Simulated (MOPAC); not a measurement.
# C5H8 (trans-1,3-Pentadiene) at PM3

We compute a structure relaxation of C5H8 (trans-1,3-Pentadiene). 

The results are computed with MOPAC 23.2.5.

**Measured values to compare with.**

From CRC Handbook of Chemistry and Physics, for the gas at 298.15 K: heat of formation 18.2 kcal/mol.

The runs below are set against these values where they give the same quantity.

## (1) Starting point

The species is C5H8 (13 atoms), meant as a singlet with charge 0. SMILES: `C=C/C=C/C`. All atoms were displaced at random from a relaxed shape. The run starts from this shape.

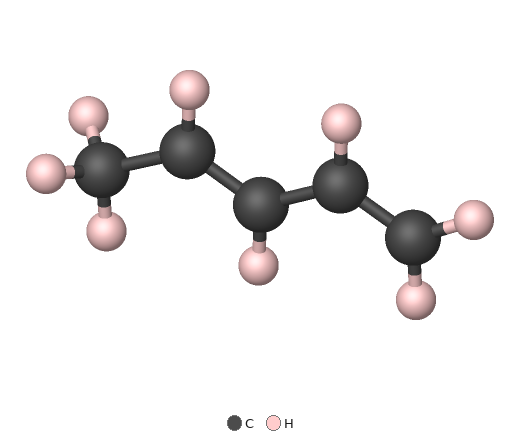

The structure, seen from a chosen angle (carbon dark grey, hydrogen pink).

## (2) A structure relaxation at PM3

Contents of mol.mop:

```
PM3 CHARGE=0 CYCLES=300 MULLIK DISP GRADIENTS GNORM=0.01 AUX(PRECISION=6) T=10M THREADS=1
trans-1,3-Pentadiene, PM3

C     -0.760513 +1     2.035616 +1    -1.517631 +1
C     -0.497969 +1     1.410589 +1    -0.369381 +1
C     -0.033375 +1     0.069333 +1    -0.286619 +1
C      0.227163 +1    -0.565299 +1     0.882793 +1
C      0.738932 +1    -1.973202 +1     1.009598 +1
H     -0.622557 +1     1.557813 +1    -2.485217 +1
H     -1.137865 +1     3.068079 +1    -1.541648 +1
H     -0.653509 +1     1.945764 +1     0.573646 +1
H      0.115408 +1    -0.492788 +1    -1.210814 +1
H      0.053958 +1    -0.033205 +1     1.805733 +1
H      0.020707 +1    -2.579973 +1     1.570184 +1
H      0.852803 +1    -2.431674 +1     0.045205 +1
H      1.665529 +1    -2.004545 +1     1.528342 +1
```

Started as:

```sh
$ mopac mol.mop
```

mol.out:

```text
MOPAC v23.2.5
PM3 CALCULATION RESULTS

 *  PM3        - The PM3 Hamiltonian to be used
 *
 *
 *
 *                 CHARGE ON SYSTEM = 0
 *
 *
 *
 *  THREADS=1  - MULTI-THREADING NOT USED
 *  CYCLES=    - DO A MAXIMUM OF 300 STEPS
 *  GNORM      - EXIT WHEN GRADIENT NORM DROPS BELOW 0.010
 *  AUX        - OUTPUT AUXILIARY INFORMATION
 *  GRADIENTS  - ALL GRADIENTS TO BE PRINTED
 *  DISP       - PRINT DISPERSION AND HYDROGEN BOND ENERGIES
 *  MULLIK     - THE MULLIKEN ANALYSIS TO BE PERFORMED
PM3 CHARGE=0 CYCLES=300 MULLIK DISP GRADIENTS GNORM=0.01 AUX(PRECISION=6) T=10M THREADS=1
 trans-1,3-Pentadiene, PM3

   ATOM   CHEMICAL          X               Y               Z
  NUMBER   SYMBOL      (ANGSTROMS)     (ANGSTROMS)     (ANGSTROMS)

     1       C         -0.76051300  *   2.03561600  *  -1.51763100  *
     2       C         -0.49796900  *   1.41058900  *  -0.36938100  *
     3       C         -0.03337500  *   0.06933300  *  -0.28661900  *
     4       C          0.22716300  *  -0.56529900  *   0.88279300  *
     5       C          0.73893200  *  -1.97320200  *   1.00959800  *
     6       H         -0.62255700  *   1.55781300  *  -2.48521700  *
     7       H         -1.13786500  *   3.06807900  *  -1.54164800  *
     8       H         -0.65350900  *   1.94576400  *   0.57364600  *
     9       H          0.11540800  *  -0.49278800  *  -1.21081400  *
    10       H          0.05395800  *  -0.03320500  *   1.80573300  *
    11       H          0.02070700  *  -2.57997300  *   1.57018400  *
    12       H          0.85280300  *  -2.43167400  *   0.04520500  *
    13       H          1.66552900  *  -2.00454500  *   1.52834200  *

          CARTESIAN COORDINATES

    NO.       ATOM           X           Y           Z

     1         C         -0.7605      2.0356     -1.5176
     2         C         -0.4980      1.4106     -0.3694
     3         C         -0.0334      0.0693     -0.2866
     4         C          0.2272     -0.5653      0.8828
     5         C          0.7389     -1.9732      1.0096
     6         H         -0.6226      1.5578     -2.4852
     7         H         -1.1379      3.0681     -1.5416
     8         H         -0.6535      1.9458      0.5736
     9         H          0.1154     -0.4928     -1.2108
    10         H          0.0540     -0.0332      1.8057
    11         H          0.0207     -2.5800      1.5702
    12         H          0.8528     -2.4317      0.0452
    13         H          1.6655     -2.0045      1.5283

           Empirical Formula: C5 H8  =    13 atoms

      MOLECULAR POINT GROUP   :   Cs

      RHF CALCULATION, NO. OF DOUBLY OCCUPIED LEVELS = 14

          Geometry optimization using EF

          DIAGONAL MATRIX USED AS START HESSIAN

 CYCLE:     1 TIME:   0.008 TIME LEFT: 10.00M  GRAD.:    96.380 HEAT:  23.17447
 CYCLE:     2 TIME:   0.000 TIME LEFT: 10.00M  GRAD.:    64.196 HEAT:  21.60390
 CYCLE:     3 TIME:   0.008 TIME LEFT: 10.00M  GRAD.:    28.910 HEAT:  21.05772
 CYCLE:     4 TIME:   0.000 TIME LEFT: 10.00M  GRAD.:    24.854 HEAT:  20.91729
 CYCLE:     5 TIME:   0.000 TIME LEFT: 10.00M  GRAD.:    23.090 HEAT:  20.82558
 CYCLE:     6 TIME:   0.008 TIME LEFT: 10.00M  GRAD.:    22.293 HEAT:  20.77120
 CYCLE:     7 TIME:   0.000 TIME LEFT: 10.00M  GRAD.:    17.546 HEAT:  20.74209
 CYCLE:     8 TIME:   0.008 TIME LEFT: 10.00M  GRAD.:    12.284 HEAT:  20.69835
 CYCLE:     9 TIME:   0.000 TIME LEFT: 10.00M  GRAD.:    11.029 HEAT:  20.67941
 CYCLE:    10 TIME:   0.000 TIME LEFT: 10.00M  GRAD.:     5.346 HEAT:  20.64809
 CYCLE:    11 TIME:   0.008 TIME LEFT: 10.00M  GRAD.:     4.312 HEAT:  20.64118
 CYCLE:    12 TIME:   0.000 TIME LEFT: 10.00M  GRAD.:     3.257 HEAT:  20.63305
 CYCLE:    13 TIME:   0.000 TIME LEFT: 10.00M  GRAD.:     5.495 HEAT:  20.62462
 CYCLE:    14 TIME:   0.008 TIME LEFT: 10.00M  GRAD.:     5.593 HEAT:  20.62197
 CYCLE:    15 TIME:   0.000 TIME LEFT: 10.00M  GRAD.:     5.433 HEAT:  20.61885
 CYCLE:    16 TIME:   0.000 TIME LEFT: 10.00M  GRAD.:     1.811 HEAT:  20.61296
 CYCLE:    17 TIME:   0.008 TIME LEFT: 10.00M  GRAD.:     1.861 HEAT:  20.61184
 CYCLE:    18 TIME:   0.000 TIME LEFT: 10.00M  GRAD.:     1.084 HEAT:  20.61040
 CYCLE:    19 TIME:   0.000 TIME LEFT: 10.00M  GRAD.:     2.218 HEAT:  20.61000
 CYCLE:    20 TIME:   0.000 TIME LEFT: 10.00M  GRAD.:     1.909 HEAT:  20.60867
 CYCLE:    21 TIME:   0.008 TIME LEFT: 10.00M  GRAD.:     0.971 HEAT:  20.60723
 CYCLE:    22 TIME:   0.000 TIME LEFT: 10.00M  GRAD.:     0.627 HEAT:  20.60639
 CYCLE:    23 TIME:   0.000 TIME LEFT: 10.00M  GRAD.:     0.735 HEAT:  20.60536
 CYCLE:    24 TIME:   0.008 TIME LEFT: 10.00M  GRAD.:     0.545 HEAT:  20.60490
 CYCLE:    25 TIME:   0.000 TIME LEFT: 10.00M  GRAD.:     0.379 HEAT:  20.60447
 CYCLE:    26 TIME:   0.000 TIME LEFT: 10.00M  GRAD.:     0.213 HEAT:  20.60432
 CYCLE:    27 TIME:   0.000 TIME LEFT: 10.00M  GRAD.:     0.160 HEAT:  20.60427
 CYCLE:    28 TIME:   0.008 TIME LEFT: 10.00M  GRAD.:     0.130 HEAT:  20.60423
 CYCLE:    29 TIME:   0.000 TIME LEFT: 10.00M  GRAD.:     0.097 HEAT:  20.60421
 CYCLE:    30 TIME:   0.000 TIME LEFT: 10.00M  GRAD.:     0.078 HEAT:  20.60419
 CYCLE:    31 TIME:   0.008 TIME LEFT: 10.00M  GRAD.:     0.072 HEAT:  20.60417
 CYCLE:    32 TIME:   0.000 TIME LEFT: 10.00M  GRAD.:     0.069 HEAT:  20.60416
 CYCLE:    33 TIME:   0.000 TIME LEFT: 10.00M  GRAD.:     0.060 HEAT:  20.60416
 CYCLE:    34 TIME:   0.000 TIME LEFT: 10.00M  GRAD.:     0.056 HEAT:  20.60415
 CYCLE:    35 TIME:   0.008 TIME LEFT: 10.00M  GRAD.:     0.041 HEAT:  20.60415
 CYCLE:    36 TIME:   0.000 TIME LEFT: 10.00M  GRAD.:     0.035 HEAT:  20.60415
 CYCLE:    37 TIME:   0.000 TIME LEFT: 10.00M  GRAD.:     0.031 HEAT:  20.60414
 CYCLE:    38 TIME:   0.008 TIME LEFT: 10.00M  GRAD.:     0.037 HEAT:  20.60414
 CYCLE:    39 TIME:   0.000 TIME LEFT: 10.00M  GRAD.:     0.030 HEAT:  20.60414
 CYCLE:    40 TIME:   0.000 TIME LEFT: 10.00M  GRAD.:     0.030 HEAT:  20.60414
 CYCLE:    41 TIME:   0.000 TIME LEFT: 10.00M  GRAD.:     0.031 HEAT:  20.60414
 CYCLE:    42 TIME:   0.008 TIME LEFT: 10.00M  GRAD.:     0.038 HEAT:  20.60414
 CYCLE:    43 TIME:   0.000 TIME LEFT: 10.00M  GRAD.:     0.028 HEAT:  20.60414
 CYCLE:    44 TIME:   0.000 TIME LEFT: 10.00M  GRAD.:     0.103 HEAT:  20.60415
 CYCLE:    45 TIME:   0.008 TIME LEFT: 10.00M  GRAD.:     0.025 HEAT:  20.60414
 CYCLE:    46 TIME:   0.000 TIME LEFT: 10.00M  GRAD.:     0.026 HEAT:  20.60414
 CYCLE:    47 TIME:   0.000 TIME LEFT: 10.00M  GRAD.:     0.022 HEAT:  20.60414
 CYCLE:    48 TIME:   0.000 TIME LEFT: 10.00M  GRAD.:     0.025 HEAT:  20.60414
 CYCLE:    49 TIME:   0.008 TIME LEFT: 10.00M  GRAD.:     0.020 HEAT:  20.60414
 CYCLE:    50 TIME:   0.000 TIME LEFT: 10.00M  GRAD.:     0.019 HEAT:  20.60414
 CYCLE:    51 TIME:   0.000 TIME LEFT: 10.00M  GRAD.:     0.019 HEAT:  20.60414
 CYCLE:    52 TIME:   0.000 TIME LEFT: 10.00M  GRAD.:     0.021 HEAT:  20.60414
 CYCLE:    53 TIME:   0.008 TIME LEFT: 10.00M  GRAD.:     0.019 HEAT:  20.60414
 CYCLE:    54 TIME:   0.000 TIME LEFT: 10.00M  GRAD.:     0.020 HEAT:  20.60414

 HEAT OF FORMATION IS ESSENTIALLY STATIONARY

 -------------------------------------------------------------------------------
 PM3 CHARGE=0 CYCLES=300 MULLIK DISP GRADIENTS GNORM=0.01 AUX(PRECISION=6) T=10M THREADS=1
 trans-1,3-Pentadiene, PM3

     GEOMETRY OPTIMISED USING EIGENVECTOR FOLLOWING (EF).
     SCF FIELD WAS ACHIEVED

                              PM3 CALCULATION

          FINAL HEAT OF FORMATION =         20.60414 KCAL/MOL =      86.20772 KJ/MOL

          TOTAL ENERGY            =     -16487.59952 KCAL/MOL = ELECTRONIC ENERGY + CORE-CORE REPULSION
          ENERGY OF ATOMS         =      16508.20366 KCAL/MOL
                              SUM =         20.60414 KCAL/MOL
          DISPERSION ENERGY       =          0.00000 KCAL/MOL
                              SUM =         20.60414 KCAL/MOL = FINAL HEAT OF FORMATION

          TOTAL ENERGY            =       -714.96998 EV
          ELECTRONIC ENERGY       =      -2655.25860 EV
          CORE-CORE REPULSION     =       1940.28861 EV
          COSMO AREA              =        126.62 SQUARE ANGSTROMS
          COSMO VOLUME            =        110.91 CUBIC ANGSTROMS

          GRADIENT NORM           =          0.01960          =       0.00543 PER ATOM
          IONIZATION POTENTIAL    =          9.171428 EV
          HOMO LUMO ENERGIES (EV) =         -9.171  0.257
          NO. OF FILLED LEVELS    =         14
          MOLECULAR WEIGHT        =         68.1182         POINT GROUP:  Cs

          MOLECULAR DIMENSIONS (Angstroms)

            Atom       Atom       Distance
            H    13    H     7     6.52586
            H    10    H     6     2.99839
            H     7    H    11     1.73293

          SCF CALCULATIONS        =         61

          WALL-CLOCK TIME         =      0.148 SECONDS
          COMPUTATION TIME        =      0.143 SECONDS

       FINAL  POINT  AND  DERIVATIVES

   PARAMETER     ATOM    TYPE            VALUE        GRADIENT
      1          1  C    CARTESIAN X    -0.757037     -0.003221  KCAL/ANGSTROM
      2          1  C    CARTESIAN Y     2.019445     -0.007095  KCAL/ANGSTROM
      3          1  C    CARTESIAN Z    -1.513281     -0.007754  KCAL/ANGSTROM
      4          2  C    CARTESIAN X    -0.504904     -0.001979  KCAL/ANGSTROM
      5          2  C    CARTESIAN Y     1.416101     -0.002014  KCAL/ANGSTROM
      6          2  C    CARTESIAN Z    -0.353237     -0.005460  KCAL/ANGSTROM
      7          3  C    CARTESIAN X    -0.022381      0.001230  KCAL/ANGSTROM
      8          3  C    CARTESIAN Y     0.045610     -0.000566  KCAL/ANGSTROM
      9          3  C    CARTESIAN Z    -0.279279      0.000278  KCAL/ANGSTROM
     10          4  C    CARTESIAN X     0.225978      0.002265  KCAL/ANGSTROM
     11          4  C    CARTESIAN Y    -0.557400      0.004687  KCAL/ANGSTROM
     12          4  C    CARTESIAN Z     0.888823      0.002682  KCAL/ANGSTROM
     13          5  C    CARTESIAN X     0.715803      0.002801  KCAL/ANGSTROM
     14          5  C    CARTESIAN Y    -1.948807      0.005281  KCAL/ANGSTROM
     15          5  C    CARTESIAN Z     0.988863      0.008138  KCAL/ANGSTROM
     16          6  H    CARTESIAN X    -0.621584     -0.000392  KCAL/ANGSTROM
     17          6  H    CARTESIAN Y     1.536560     -0.003249  KCAL/ANGSTROM
     18          6  H    CARTESIAN Z    -2.477208     -0.001672  KCAL/ANGSTROM
     19          7  H    CARTESIAN X    -1.117661     -0.001798  KCAL/ANGSTROM
     20          7  H    CARTESIAN Y     3.041479     -0.002398  KCAL/ANGSTROM
     21          7  H    CARTESIAN Z    -1.573918     -0.003645  KCAL/ANGSTROM
     22          8  H    CARTESIAN X    -0.655829      0.000157  KCAL/ANGSTROM
     23          8  H    CARTESIAN Y     1.941653      0.000510  KCAL/ANGSTROM
     24          8  H    CARTESIAN Z     0.598255     -0.002143  KCAL/ANGSTROM
     25          9  H    CARTESIAN X     0.131363      0.001660  KCAL/ANGSTROM
     26          9  H    CARTESIAN Y    -0.480231     -0.001166  KCAL/ANGSTROM
     27          9  H    CARTESIAN Z    -1.230901      0.000676  KCAL/ANGSTROM
     28         10  H    CARTESIAN X     0.071840     -0.001475  KCAL/ANGSTROM
     29         10  H    CARTESIAN Y    -0.030927      0.001608  KCAL/ANGSTROM
     30         10  H    CARTESIAN Z     1.839296      0.000204  KCAL/ANGSTROM
     31         11  H    CARTESIAN X     0.007985      0.000127  KCAL/ANGSTROM
     32         11  H    CARTESIAN Y    -2.565359      0.002809  KCAL/ANGSTROM
     33         11  H    CARTESIAN Z     1.559428      0.003193  KCAL/ANGSTROM
     34         12  H    CARTESIAN X     0.856824     -0.000036  KCAL/ANGSTROM
     35         12  H    CARTESIAN Y    -2.426033     -0.000221  KCAL/ANGSTROM
     36         12  H    CARTESIAN Z     0.009900      0.003014  KCAL/ANGSTROM
     37         13  H    CARTESIAN X     1.679460      0.000660  KCAL/ANGSTROM
     38         13  H    CARTESIAN Y    -1.980466      0.001816  KCAL/ANGSTROM
     39         13  H    CARTESIAN Z     1.515254      0.002489  KCAL/ANGSTROM

   ATOM   CHEMICAL          X               Y               Z
  NUMBER   SYMBOL      (ANGSTROMS)     (ANGSTROMS)     (ANGSTROMS)

     1       C         -0.75703667  *   2.01944513  *  -1.51328065  *
     2       C         -0.50490442  *   1.41610140  *  -0.35323660  *
     3       C         -0.02238075  *   0.04561021  *  -0.27927858  *
     4       C          0.22597775  *  -0.55740005  *   0.88882256  *
     5       C          0.71580275  *  -1.94880668  *   0.98886334  *
     6       H         -0.62158375  *   1.53655961  *  -2.47720848  *
     7       H         -1.11766069  *   3.04147851  *  -1.57391796  *
     8       H         -0.65582876  *   1.94165283  *   0.59825523  *
     9       H          0.13136264  *  -0.48023073  *  -1.23090107  *
    10       H          0.07184019  *  -0.03092713  *   1.83929603  *
    11       H          0.00798492  *  -2.56535896  *   1.55942763  *
    12       H          0.85682354  *  -2.42603315  *   0.00989966  *
    13       H          1.67945957  *  -1.98046556  *   1.51525387  *

                             CARTESIAN COORDINATES

   1    C       -0.757036673     2.019445129    -1.513280645
   2    C       -0.504904422     1.416101402    -0.353236601
   3    C       -0.022380755     0.045610208    -0.279278581
   4    C        0.225977751    -0.557400046     0.888822564
   5    C        0.715802752    -1.948806676     0.988863343
   6    H       -0.621583748     1.536559608    -2.477208482
   7    H       -1.117660690     3.041478515    -1.573917955
   8    H       -0.655828763     1.941652826     0.598255232
   9    H        0.131362640    -0.480230726    -1.230901068
  10    H        0.071840191    -0.030927127     1.839296031
  11    H        0.007984917    -2.565358956     1.559427629
  12    H        0.856823537    -2.426033152     0.009899655
  13    H        1.679459566    -1.980465555     1.515253872

           Empirical Formula: C5 H8  =    13 atoms

      MOLECULAR POINT GROUP   :   Cs

                  EIGENVALUES
 -36.99818 -32.16443 -26.01271 -20.23591 -19.71453 -16.53042 -15.92023 -14.33746
 -14.07303 -13.54034 -12.58546 -12.09870 -11.67369  -9.17143   0.25737   2.14538
   3.26894   3.68740   3.71480   3.95090   4.08744   4.30199   4.35934   4.44992
   5.14227   5.39096   6.00719   6.09235

              NET ATOMIC CHARGES AND DIPOLE CONTRIBUTIONS

  ATOM NO.   TYPE          CHARGE      No. of ELECS.   s-Pop       p-Pop
    1          C          -0.154428        4.1544     1.18366     2.97077
    2          C          -0.102654        4.1027     1.18064     2.92201
    3          C          -0.126405        4.1264     1.18334     2.94307
    4          C          -0.130000        4.1300     1.19471     2.93529
    5          C          -0.076776        4.0768     1.12538     2.95140
    6          H           0.080926        0.9191     0.91907
    7          H           0.078514        0.9215     0.92149
    8          H           0.096586        0.9034     0.90341
    9          H           0.103251        0.8967     0.89675
   10          H           0.097932        0.9021     0.90207
   11          H           0.045437        0.9546     0.95456
   12          H           0.042235        0.9578     0.95777
   13          H           0.045382        0.9546     0.95462
 DIPOLE           X         Y         Z       TOTAL
 POINT-CHG.     0.092    -0.249     0.195     0.329
 HYBRID        -0.002     0.004     0.004     0.006
 SUM            0.090    -0.244     0.199     0.328

          ATOMIC ORBITAL ELECTRON POPULATIONS

     Atom    s        px        py        pz
    1  C   1.18366   1.00261   0.99735   0.97081
    2  C   1.18064   0.99338   0.94978   0.97885
    3  C   1.18334   1.01263   0.95460   0.97584
    4  C   1.19471   0.99039   0.96890   0.97600
    5  C   1.12538   0.99722   0.94270   1.01148
    6  H   0.91907
    7  H   0.92149
    8  H   0.90341
    9  H   0.89675
   10  H   0.90207
   11  H   0.95456
   12  H   0.95777
   13  H   0.95462

           MULLIKEN POPULATION ANALYSIS

        MULLIKEN POPULATIONS AND CHARGES

      NO.  ATOM   POPULATION      CHARGE
        1    C     4.319486     -0.319486
        2    C     4.189434     -0.189434
        3    C     4.212556     -0.212556
        4    C     4.219731     -0.219731
        5    C     4.273174     -0.273174
        6    H     0.836342      0.163658
        7    H     0.836666      0.163334
        8    H     0.818416      0.181584
        9    H     0.811363      0.188637
       10    H     0.817592      0.182408
       11    H     0.886784      0.113216
       12    H     0.891618      0.108382
       13    H     0.886838      0.113162

 *                    *
 * JOB ENDED NORMALLY *
 *                    *

 TOTAL JOB TIME:             0.15 SECONDS

 == MOPAC DONE ==
```

Run time: 0.16 s. Hardware: 1 thread of Arm Neoverse N1, shared host.

Steps, from the record of the run:

| step | energy from the first frame kept (eV) | largest force (eV/Å) |
| --- | --- | --- |
| 0 | 0.0000 | 2.6135 |
| 3 | -0.0979 | 0.6949 |
| 6 | -0.1055 | 0.4082 |
| 9 | -0.1096 | 0.1215 |
| 12 | -0.1106 | 0.1360 |
| 15 | -0.1111 | 0.0481 |
| 18 | -0.1112 | 0.0639 |
| 21 | -0.1114 | 0.0133 |
| 24 | -0.1114 | 0.0091 |
| 27 | -0.1115 | 0.0034 |
| 30 | -0.1115 | 0.0015 |
| 33 | -0.1115 | 0.0011 |
| 36 | -0.1115 | 0.0005 |
| 39 | -0.1115 | 0.0008 |
| 42 | -0.1115 | 0.0006 |
| 45 | -0.1115 | 0.0005 |
| 48 | -0.1115 | 0.0005 |
| 51 | -0.1115 | 0.0005 |
| 53 | -0.1115 | 0.0005 |

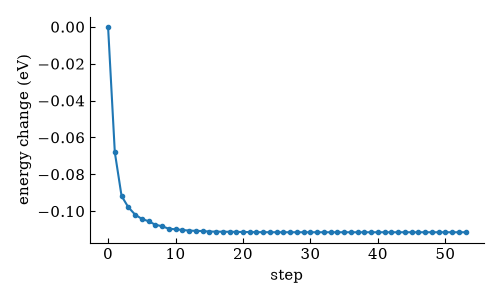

Energy along the run.

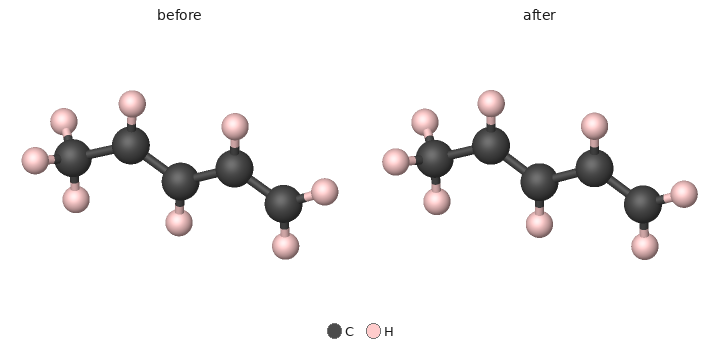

Before and after, at one scale.

After the run. Bond lengths: C1–C2 1.332 Å, C2–C3 1.455 Å, C3–C4 1.338 Å, C4–C5 1.478 Å, C1–H6 1.087 Å, C1–H7 1.085 Å, C2–H8 1.097 Å, C3–H9 1.098 Å, C4–H10 1.097 Å, C5–H11 1.098 Å, C5–H12 1.098 Å, C5–H13 1.099 Å. Some angles: C1–C2–C3 122.3°, C2–C3–C4 122.0°, C3–C4–C5 123.0°, C1–C2–H8 120.8°, C3–C2–H8 116.9°, C2–C1–H6 123.2°, C2–C1–H7 122.6°, C2–C3–H9 117.0°, C4–C3–H9 121.0°, C3–C4–H10 120.9°.

## (3) Summary of results

Level: PM3.

| quantity | value |
| --- | --- |
| total energy at the end | -26.27466 Eh |
| dipole moment | 0.33 D |
| HOMO energy | -9.17 eV |
| LUMO energy | 0.26 eV |
| HOMO–LUMO gap | 9.43 eV |
| heat of formation | 20.6 kcal/mol |

**Reading.** At the final geometry: Bond lengths: C1–C2 1.332 Å, C2–C3 1.455 Å, C3–C4 1.338 Å, C4–C5 1.478 Å, C1–H6 1.087 Å, C1–H7 1.085 Å, C2–H8 1.097 Å, C3–H9 1.098 Å, C4–H10 1.097 Å, C5–H11 1.098 Å, C5–H12 1.098 Å, C5–H13 1.099 Å. Some angles: C1–C2–C3 122.3°, C2–C3–C4 122.0°, C3–C4–C5 123.0°, C1–C2–H8 120.8°, C3–C2–H8 116.9°, C2–C1–H6 123.2°, C2–C1–H7 122.6°, C2–C3–H9 117.0°, C4–C3–H9 121.0°, C3–C4–H10 120.9°. The optimisation took 53 steps and changed the energy by -0.111 eV. Mulliken charges run from -0.32 on C1 to +0.19 on H9. The measured heat of formation at 298 K is 18.2 kcal/mol (CRC Handbook of Chemistry and Physics); the method is off by +2.4 kcal/mol.
